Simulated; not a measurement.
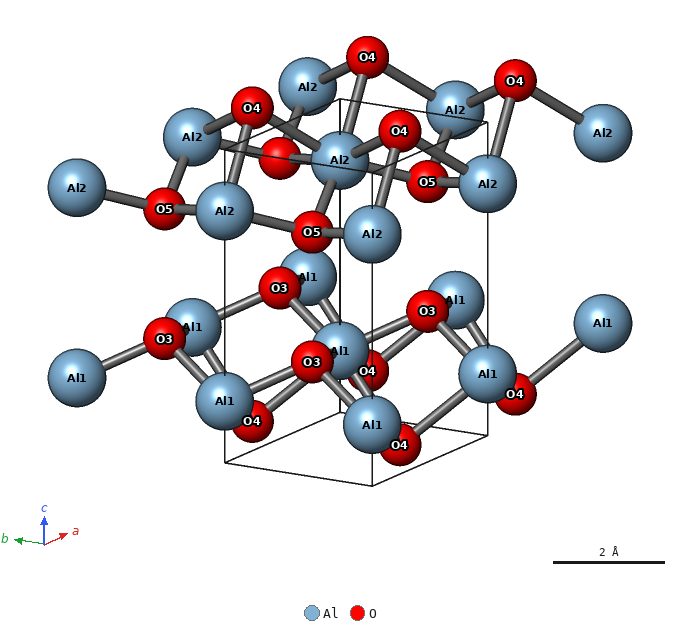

*The input geometry (ball-and-stick view of the cell of the calculation, repeated 2 × 2 × 1, seen at an oblique angle; atoms are numbered from 1 in the order of the input).*

Near neighbours in the crystal (not all of them lie inside the picture): Al has 1 Al at 2.56 Å and 6 O at 1.75 to 2.07 Å; O has 3 Al at 1.75 Å; O has 6 Al at 2.07 Å.

# Al2O3: single-point calculation

- system: Al2O3 (P-6m2, 5 atoms in the cell)
- method: DFT LDA+D3(BJ), scalar-relativistic, plane waves, PAW, PAW set soft_1, no spin polarisation

The structure derives from a Materials Project entry. Figures and captions count atoms from 1; the log counts them from 0 in places.

**The input**
```yaml
crystal:
  lattice:
    - [2.8217274771, 0.0, 0.0]
    - [-1.4108637386, 2.4436876777, 0.0]
    - [0.0, 0.0, 6.5231]
  atoms:
    - { symbol: Al, position: [0.0, 0.0, 0.1965477898] }
    - { symbol: Al, position: [0.0, 0.0, 0.8034522102] }
    - { symbol: O, position: [0.3333333333, 0.6666666667, 0.2931655293] }
    - { symbol: O, position: [0.6666666667, 0.3333333333, 0.0] }
    - { symbol: O, position: [0.3333333333, 0.6666666667, 0.7068344707] }
basis:
  ecutwfc: 520.0
kpoints:
  mp_grid: { grid: [9, 9, 4] }
hamiltonian:
  xc: lda
  pseudopotentials: { kind: paw, paw: { folder: soft_1 } }
  dispersion: d3bj
scf:
  occupations: { method: gaussian, width: 0.05 }
output:
  forces: true
  stress: true
  eigenvalues: true
  write_density: true
  write_potential: true
  elf: true
  volumetric_format: npy
```

Launch command:
```bash
dft run input.yaml --threads 1 --pin off --max-ram 2048MiB --backend cpu --events-out ev --progress --plain --runs-dir out
```

**What the program printed**
```
Warning: [file] the record states the generating functional pbe (its physics header spells it `PBE`), which answers neither for hamiltonian.xc's functional nor for the lda family's — results may be inconsistent (PPs are generated against a specific XC)
Warning: [file] the record states the generating functional pbe (its physics header spells it `PBE`), which answers neither for hamiltonian.xc's functional nor for the lda family's — results may be inconsistent (PPs are generated against a specific XC)
Warning: the engine holds no damping parameters fitted to this dispersion correction and functional, so the run takes those fitted to pbe (hamiltonian.dispersion, under Limitations)
Engine: dft, aarch64-unknown-linux-gnu
Pseudopotentials: kind: paw
Pseudopotential: Al, paw, valence charge 3, recommended cutoff 420 eV (normal), [file]
Pseudopotential: O, paw, valence charge 6, recommended cutoff 420 eV (normal), [file]
Functional definition: SPW92
  exchange = slater_x
  correlation = pw_c
Crystal: 5 atoms, lattice volume = 44.980 Å³
Basis set: ecut = 520 eV, 1189 PW (Γ)
Bands: 17, of which v1, the nominal top of the filled ones, is band 12 counted from 1 (11 counted from 0)
Symmetry: 12 space group operations
Space group: P-6m2 (ITA 187), of the structure as read, at distance tolerance 3.6e-5 Å
k-points: 36 of 324 (time reversal used)
Non-local potential: Al, projectors of the file, l = 0: 2, l = 1: 2, l = 2: 1
Non-local potential: O, projectors of the file, l = 0: 2, l = 1: 2, l = 2: 1
PAW form: soft (Blöchl's): semilocal exchange-correlation on the pseudo side does not see the compensation charge
PAW frozen core: Al, regenerated for the run's functional, and the local potential with it (the file was generated under x = pbe(κ = 0.804, μ = 0.2195149727645171), c = pbe(β = 0.06672455060314922))
PAW frozen core: O, regenerated for the run's functional, and the local potential with it (the file was generated under x = pbe(κ = 0.804, μ = 0.2195149727645171), c = pbe(β = 0.06672455060314922))
PAW one-centre angular grid: Al, 110 points (default); XC on 64 Gauss nodes
PAW one-centre angular grid: O, 110 points (default); XC on 64 Gauss nodes
Initial density: superposition of atomic densities (chi_scale 0.1, normalization cell, long waves kept (reshape's long-wave potential 0.14 eV rms))
Initial wavefunctions: pseudopotential atomic-orbital guess
Functional: x = slater, c = lda
SCF iter   1: F=—  HF=-2701.831677 eV  |F-HF|=—  |Δ(HF+E_count)|=         —  Δρ=1.30e-1  dr2=7.12e0  ethr=3.10e-3  ⟨swp⟩=6.3  Hψ=3669  notcnv=0
preconditioner: auto → none  [insulator: Δε(μ)=6.186 eV  Ē_g=18.226 eV  σ=0.050 eV  W_gap=1.00  n_scr=4 (ndim 8)  ℏωp=27.1 eV  f_vac=0.000  D(μ)=0.00/eV (n_scr^D=0)  ε∞_Penn≈3.2]
SCF iter   2: F=—  HF=-2699.554910 eV  |F-HF|=—  |Δ(HF+E_count)|=    2.28e0  Δρ=3.46e-2  dr2=3.07e-1  ethr=3.10e-3  ⟨swp⟩=3.2  Hψ=1662  notcnv=0  defer=36
SCF iter   3: F=—  HF=-2699.452211 eV  |F-HF|=—  |Δ(HF+E_count)|=   1.03e-1  Δρ=1.25e-2  dr2=4.05e-2  ethr=1.28e-3  ⟨swp⟩=2.0  Hψ=979  notcnv=0  defer=36
SCF iter   4: F=—  HF=-2699.440325 eV  |F-HF|=—  |Δ(HF+E_count)|=   1.19e-2  Δρ=8.71e-4  dr2=3.51e-4  ethr=1.69e-4  ⟨swp⟩=3.0  Hψ=1031  notcnv=0  defer=36
SCF iter   5: F=—  HF=-2699.440251 eV  |F-HF|=—  |Δ(HF+E_count)|=   7.37e-5  Δρ=2.64e-4  dr2=1.45e-5  ethr=1.46e-6  ⟨swp⟩=2.2  Hψ=906  notcnv=0  defer=36
SCF iter   6: F=—  HF=-2699.440249 eV  |F-HF|=—  |Δ(HF+E_count)|=   2.27e-6  Δρ=9.67e-5  dr2=2.98e-6  ethr=6.05e-8  ⟨swp⟩=2.0  Hψ=970  notcnv=0  defer=36
SCF iter   7: F=-2699.440248 eV  HF=-2699.440248 eV  |F-HF|=2.72e-8  |Δ(HF+E_count)|=   9.53e-7  Δρ=1.56e-5  dr2=4.81e-8  ethr=4.17e-10  ⟨swp⟩=14.1  Hψ=5423  notcnv=0
SCF 1 converged in 7 iterations: F = -2699.440248 eV  dr2 = 4.81e-8
  greatest PAW one-centre occupation: 0.858 electrons in one spin orbital (limit 2), on the O atom at site 2 (counted from 0), in its partial waves of l = 0
```

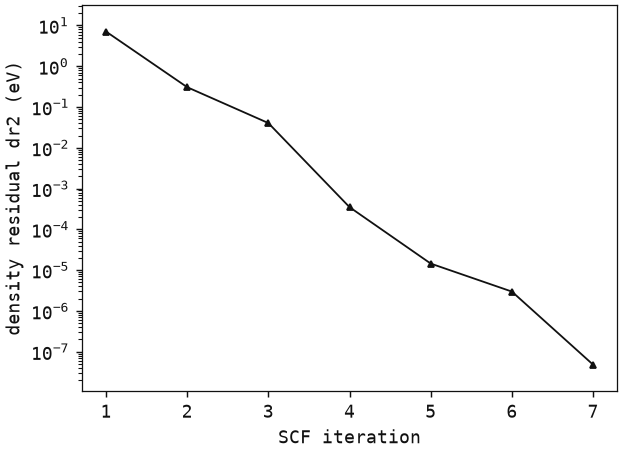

*Convergence of the self-consistent field: density residual dr2 against the SCF iteration.*

The residual falls at every step.

```
SCF converged after 7 iterations
Free energy (F): -2699.440248 eV
Harris-Foulkes:  -2699.440248 eV  (|F-HF|=2.72e-8)
Internal energy: -2699.440248 eV  (E = F + TS)
E sigma→0 (E₀):  -2699.440248 eV
Fermi energy:    9.238493 eV
--- Per-component energies (eV) ---
  E_band       = -1.236534
  E_kinetic    = 571.434136
  E_local      = -1175.042280  (includes V_loc(G=0)·N_el)
  E_nonlocal   = 185.940219
  E_hartree    = 450.360066
  E_xc         = -292.670875
  E_vxc        = -339.083078  (∫ρ·V_xc dr)
  E_paw        = -1349.403981  (= ΣΔE_a)
  E_vpaw       = -145.204927  (= ΣTr[D̂ρ^β])
  E_aug_tail   = 0.000666  (compensation charges beyond the density's cutoff)
  E_ewald      = -1089.338505
  E_disp       = -1.121894  (pairwise vdW)
  E_core_change = 0.402198  (= ΣΔE_core)
  E_smearing   = -0.000000  (= −TS)
  E_closure    = -0.000000  (closes the sum)
  Σ components = -2699.440248   (vs F -2699.440248, Δ=0.00e0)
--- Forces (eV/Å), atoms counted from 1 ---
  atom   1  Al     0.00000000     0.00000000     0.84624399
  atom   2  Al     0.00000000     0.00000000    -0.84624399
  atom   3  O      0.00000000    -0.00000000     0.75483865
  atom   4  O      0.00000000     0.00000000     0.00000000
  atom   5  O      0.00000000    -0.00000000    -0.75483865
  max |Σ_I F_I| component: 2.22e-16 eV/Å
--- Stress (GPa, compression-positive) ---
        4.585522      -0.000000       0.000000
       -0.000000       4.585522       0.000000
        0.000000       0.000000      22.632401
  P = ⅓ Tr σ = 10.6011 GPa (106.011 kbar)
--- Band table (eV; the first three rows and the last of 36) ---
  k-point 0: bands = ["-13.2000", "-11.2538", "-10.1168", "1.2550", "3.5429", "4.2806", "4.2806", "5.0824", "5.0824", "5.4459", "5.4459", "6.8654", "11.5147", "14.1690", "16.1213", "19.6821", "21.0927"]
  k-point 1: bands = ["-13.1775", "-11.3622", "-10.0133", "0.9830", "4.1361", "4.2948", "4.2948", "5.0346", "5.0346", "5.4798", "5.4798", "6.3938", "11.7898", "14.2106", "15.7220", "20.1892", "21.1181"]
  k-point 2: bands = ["-13.1537", "-11.4590", "-9.9225", "0.7684", "4.3100", "4.3100", "4.9913", "4.9913", "5.1231", "5.4852", "5.5081", "5.5081", "12.0731", "14.2722", "15.3246", "20.6896", "21.1462"]
  k-point 35: bands = ["-10.7201", "-9.9722", "-9.8967", "-0.1275", "0.5438", "1.2950", "2.0584", "2.5210", "3.4807", "4.7345", "4.8548", "6.9489", "16.1490", "16.5561", "18.3247", "18.4286", "19.0921"]
```

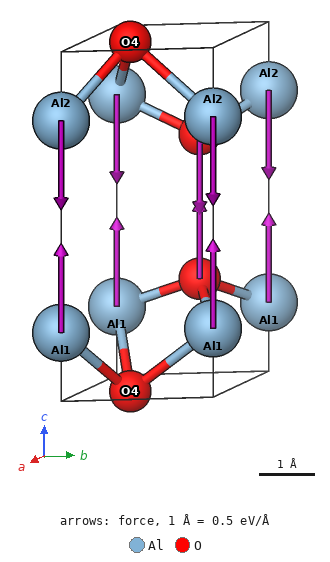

*Forces on the atoms as pink arrows (ball-and-stick view of the cell of the calculation, seen slightly off an axis; atoms are numbered from 1 in the order of the input).*

The largest act on Al1, Al2 (0.85 eV/Å); O3, O5 (0.75 eV/Å). The geometry is not a stationary point of this energy.

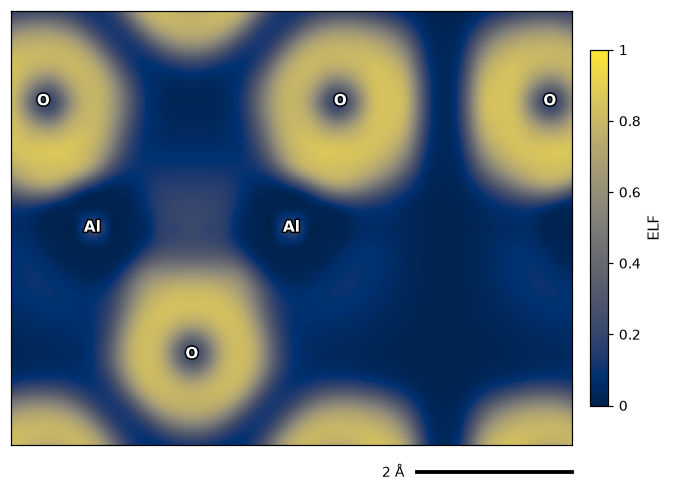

*ELF on the (110) plane of the conventional cell.*

Atoms in the plane: Al and O. Al–O (1.75 Å): the ELF is about 0.85 at the midpoint. Al–Al (2.56 Å): the ELF is about 0.20 at the midpoint. The fields are those of the smooth PAW valence density.

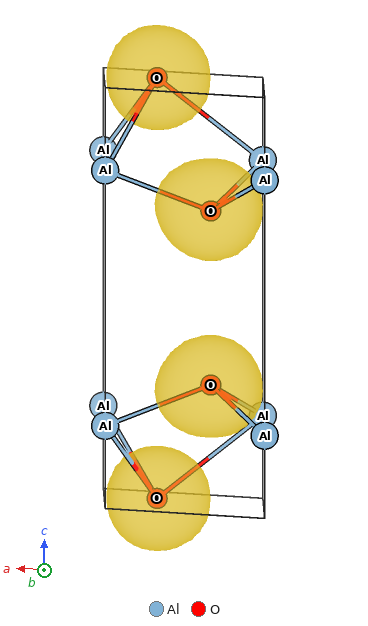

*Isosurface of the valence pseudo-density at 0.8 e/Å³ (yellow), seen at an oblique angle. Sticks mark near contacts. The outline is the cell set on symmetry axes.*

At this value the density breaks into separate islands; it holds about 65 % of the electrons treated as valence. It is pinched off along the Al–O (1.75 Å) and Al–Al (2.56 Å) contacts. On the grid the lowest density along these lines, outside the cores, is 0.65 e/Å³ (Al–O, 1.75 Å) and 0.18 e/Å³ (Al–Al, 2.56 Å).

**Results in brief**

```json
{"quantity": "outcome", "value": "converged"}
{"quantity": "space group (tolerance 0.01 Å)", "value": "P-6m2 (187)"}
{"quantity": "electrons treated", "value": "24"}
{"quantity": "free energy", "value": "−2699.4402 eV"}
{"quantity": "Fermi energy", "value": "9.238 eV"}
{"quantity": "gap on the k-point mesh", "value": "4.55 eV"}
{"quantity": "pressure", "value": "10.60 GPa"}
{"quantity": "largest force (length of the vector)", "value": "0.846 eV/Å"}
{"quantity": "hardware", "value": "1 thread of Arm Neoverse N1, 98 GiB of memory available, shared host"}
{"quantity": "wall time", "value": "9.6 s"}
{"quantity": "peak memory", "value": "0.31 GiB"}
```

**Remarks**

Notes on the run: the PAW datasets were made with another functional; the dispersion correction has no parameters fitted for this combination and takes those fitted for PBE.
